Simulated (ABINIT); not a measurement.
## Run report: Ge, GW calculation (part 1 of 3)

Ge (P6₃/mmc, 4 atoms in the cell), computed with Kohn-Sham DFT of a periodic cell, PBEsol, PseudoDojo NC SR PBEsol v0.4.1 standard, GW, no spin polarisation (ABINIT 10.8.3).

The structure derives from a Materials Project entry.

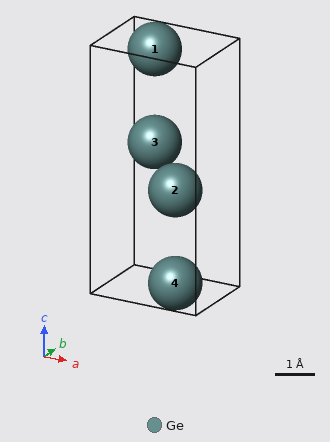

Fig. 1: The input geometry (spheres-only view of the cell of the calculation, seen slightly off an axis; atoms are numbered from 1 in the order of the input). An atom can appear more than once, as a periodic image.

**The input**
```
# Datasets
ndtset 4

# Pseudopotentials
pp_dirpath "./"
pseudos "Ge.upf"

# Structure
acell 3*1.0
rprim
     7.5543424031     0.0000000000     0.0000000000
    -3.7771712017     6.5422524301     0.0000000000
     0.0000000000     0.0000000000    12.4710169184
ntypat 1
znucl 32
natom 4
typat 1 1 1 1
xred
            1/3            2/3   0.9370987500
            2/3            1/3   0.4370987500
            1/3            2/3   0.5629012500
            2/3            1/3   0.0629012500

# Plane-wave basis
ecut 35.0

# k points
kptopt 1
ngkpt 4 4 2
nshiftk 1
shiftk 0.0 0.0 0.0
istwfk *1

# Exchange and correlation
ixc -116133

# Bands and occupations
occopt 1

# SCF cycle
nstep 80
diemac 6.0

# Output
iomode 3
prteig 0
prtebands 0

# Dataset 1: ground state
nband1 28
tolvrs1 1.0e-12
prtden1 1
prtwf1 0

# Dataset 2: empty bands at fixed density
iscf2 -2
getden2 1
nband2 160
nbdbuf2 14
tolwfr2 1.0e-12
nstep2 120
prtden2 0

# Dataset 3: screening
optdriver3 3
getwfk3 2
nband3 146
ecuteps3 4.7
ecutwfn3 21.0
inclvkb3 2
gwcalctyp3 7

# Dataset 4: self-energy
optdriver4 4
getwfk4 2
nband4 36
ecuteps4 4.7
ecutsigx4 35.0
ecutwfn4 35.0
symsigma4 1
gwcalctyp4 7
getscr4 3
gw_qprange4 0
```

Launched with:
```bash
abinit run.abi > log 2>&1
```

**The program's output**
```
.Version 10.8.3 of ABINIT
 DATASET    1 : space group P6_3/m m c (#194); Bravais hP (primitive hexag.)
================================================================================
 Values of the parameters that define the memory need for DATASET  1.
     intxc =       0    ionmov =       0      iscf =       7    lmnmax =       6
     lnmax =       6     mgfft =      72  mpssoang =       3    mqgrid =    3322
     natom =       4  nloc_mem =       1    nspden =       1   nspinor =       1
    nsppol =       1      nsym =      24    n1xccc =    2501    ntypat =       1
    occopt =       1   xclevel =       2
       mpw =        6124          nfft =      145800          nkpt =           8
================================================================================
================================================================================

 DATASET    2 : space group P6_3/m m c (#194); Bravais hP (primitive hexag.)
================================================================================
 Values of the parameters that define the memory need for DATASET  2.
     intxc =       0    ionmov =       0      iscf =      -2    lmnmax =       6
     lnmax =       6     mgfft =      72  mpssoang =       3    mqgrid =    3322
     natom =       4  nloc_mem =       1    nspden =       1   nspinor =       1
    nsppol =       1      nsym =      24    n1xccc =    2501    ntypat =       1
    occopt =       1   xclevel =       2
       mpw =        6124          nfft =      145800          nkpt =           8
================================================================================
================================================================================

 DATASET    3 : space group P6_3/m m c (#194); Bravais hP (primitive hexag.)
================================================================================
 Values of the parameters that define the memory need for DATASET  3.
     intxc =       0    ionmov =       0      iscf =       7    lmnmax =       6
     lnmax =       6     mgfft =      54  mpssoang =       3    mqgrid =    3001
     natom =       4  nloc_mem =       1    nspden =       1   nspinor =       1
    nsppol =       1      nsym =      24    n1xccc =    2501    ntypat =       1
    occopt =       1   xclevel =       2
       mpw =        2852          nfft =       55296          nkpt =           8
================================================================================
================================================================================

 DATASET    4 : space group P6_3/m m c (#194); Bravais hP (primitive hexag.)
================================================================================
 Values of the parameters that define the memory need for DATASET  4.
     intxc =       0    ionmov =       0      iscf =       7    lmnmax =       6
     lnmax =       6     mgfft =      72  mpssoang =       3    mqgrid =    3322
     natom =       4  nloc_mem =       1    nspden =       1   nspinor =       1
    nsppol =       1      nsym =      24    n1xccc =    2501    ntypat =       1
    occopt =       1   xclevel =       2
       mpw =        6124          nfft =      145800          nkpt =           8
================================================================================
================================================================================

--------------------------------------------------------------------------------
------------- Echo of variables that govern the present computation ------------
--------------------------------------------------------------------------------
 -outvars: echo values of preprocessed input variables --------
            acell      1.0000000000E+00  1.0000000000E+00  1.0000000000E+00 Bohr
              amu      7.26100000E+01
           diemac      6.00000000E+00
             ecut1     3.50000000E+01 Hartree
             ecut2     3.50000000E+01 Hartree
             ecut3     2.10000000E+01 Hartree
             ecut4     3.50000000E+01 Hartree
          ecuteps1     0.00000000E+00 Hartree
          ecuteps2     0.00000000E+00 Hartree
          ecuteps3     4.70000000E+00 Hartree
          ecuteps4     4.70000000E+00 Hartree
         ecutsigx1     0.00000000E+00 Hartree
         ecutsigx2     0.00000000E+00 Hartree
         ecutsigx3     0.00000000E+00 Hartree
         ecutsigx4     3.50000000E+01 Hartree
          ecutwfn1     0.00000000E+00 Hartree
          ecutwfn2     0.00000000E+00 Hartree
          ecutwfn3     2.10000000E+01 Hartree
          ecutwfn4     3.50000000E+01 Hartree
           getden1          0
           getden2          1
           getden3          0
           getden4          0
           getscr1          0
           getscr2          0
           getscr3          0
           getscr4          3
           getwfk1          0
           getwfk2          0
           getwfk3          2
           getwfk4          2
        gwcalctyp1          0
        gwcalctyp2          0
        gwcalctyp3          7
        gwcalctyp4          7
             iscf1          7
             iscf2         -2
             iscf3          7
             iscf4          7
              ixc     -116133
           jdtset        1    2    3    4
         kptrlatt        4    0    0      0    4    0      0    0    2
          kptrlen      2.49420338E+01
            natom           4
            nband1         28
            nband2        160
            nband3        146
            nband4         36
           nbdbuf1          0
           nbdbuf2         14
           nbdbuf3          0
           nbdbuf4          0
           ndtset           4
            ngfft1         45      45      72
            ngfft2         45      45      72
            ngfft3         32      32      54
            ngfft4         45      45      72
             nkpt           8
           npweps1          0
           npweps2          0
           npweps3        313
           npweps4        313
          npwsigx1          0
          npwsigx2          0
          npwsigx3          0
          npwsigx4       6063
            nstep1         80
            nstep2        120
            nstep3         80
            nstep4         80
             nsym          24
           ntypat           1
        optdriver1          0
        optdriver2          0
        optdriver3          3
        optdriver4          4
           prtden1          1
           prtden2          0
           prtden3          1
           prtden4          1
        prtebands           0
           prteig           0
            prtwf1          0
            prtwf2          1
            prtwf3          1
            prtwf4          1
            rprim      7.5543424031E+00  0.0000000000E+00  0.0000000000E+00
                      -3.7771712017E+00  6.5422524301E+00  0.0000000000E+00
                       0.0000000000E+00  0.0000000000E+00  1.2471016918E+01
          spgroup         194
           tolvrs1     1.00000000E-12
           tolvrs2     0.00000000E+00
           tolvrs3     0.00000000E+00
           tolvrs4     0.00000000E+00
           tolwfr1     0.00000000E+00
           tolwfr2     1.00000000E-12
           tolwfr3     0.00000000E+00
           tolwfr4     0.00000000E+00
            typat      1  1  1  1
           xangst     -5.2917721069E-11  2.3080072611E+00  6.1842688235E+00
                       1.9987929202E+00  1.1540036305E+00  2.8845798508E+00
                      -5.2917721069E-11  2.3080072611E+00  3.7147980948E+00
                       1.9987929202E+00  1.1540036305E+00  4.1510912200E-01
            xcart     -1.0000000003E-10  4.3615016201E+00  1.1686574365E+01
                       3.7771712015E+00  2.1807508100E+00  5.4510659063E+00
                      -1.0000000003E-10  4.3615016201E+00  7.0199510121E+00
                       3.7771712015E+00  2.1807508100E+00  7.8444255294E-01
             xred      3.3333333333E-01  6.6666666667E-01  9.3709875000E-01
                       6.6666666667E-01  3.3333333333E-01  4.3709875000E-01
                       3.3333333333E-01  6.6666666667E-01  5.6290125000E-01
                       6.6666666667E-01  3.3333333333E-01  6.2901250000E-02
            znucl       32.00000

================================================================================

 chkinp: Checking input parameters for consistency, jdtset=   1.

 chkinp: Checking input parameters for consistency, jdtset=   2.

 chkinp: Checking input parameters for consistency, jdtset=   3.

 chkinp: Checking input parameters for consistency, jdtset=   4.

================================================================================
== DATASET  1 ==================================================================

--- !DatasetInfo
iteration_state: {dtset: 1, }
dimensions: {natom: 4, nkpt: 8, mband: 28, nsppol: 1, nspinor: 1, nspden: 1, mpw: 6124, }
cutoff_energies: {ecut:  35.0, pawecutdg:  -1.0, }
electrons: {nelect:   5.60000000E+01, charge:   0.00000000E+00, occopt:   1.00000000E+00, tsmear:   1.00000000E-02, }
meta: {optdriver: 0, ionmov: 0, optcell: 0, iscf: 7, paral_kgb: 0, }
...

 Real(R)+Recip(G) space primitive vectors, cartesian coordinates (Bohr,Bohr^-1):
 R(1)=  7.5543424  0.0000000  0.0000000  G(1)=  0.1323742  0.0764263  0.0000000
 R(2)= -3.7771712  6.5422524  0.0000000  G(2)=  0.0000000  0.1528526  0.0000000
 R(3)=  0.0000000  0.0000000 12.4710169  G(3)=  0.0000000  0.0000000  0.0801859
 Unit cell volume ucvol=  6.1634777E+02 bohr^3
 Angles (23,13,12)=  9.00000000E+01  9.00000000E+01  1.20000000E+02 degrees

 getcut: wavevector=  0.0000  0.0000  0.0000  ngfft=  45  45  72
         ecut(hartree)=     35.000   => boxcut(ratio)=   2.16786

--- Pseudopotential description ------------------------------------------------
- pspini: atom type   1  psp file is ./Ge.upf
  32.00000  14.00000  180301                  znucl, zion, pspdat
12 -116133 2 -1 1560                          pspcod,pspxc,lmax,lloc,mmax
     nproj     2     2     2

   6.91432303E+03                                ecore*ucvol(ha*bohr**3)
--------------------------------------------------------------------------------

================================================================================

--- !BeginCycle
iteration_state: {dtset: 1, }
solver: {iscf: 7, nstep: 80, nline: 4, wfoptalg: 0, }
tolerances: {tolvrs: 1.00E-12, }
...
```
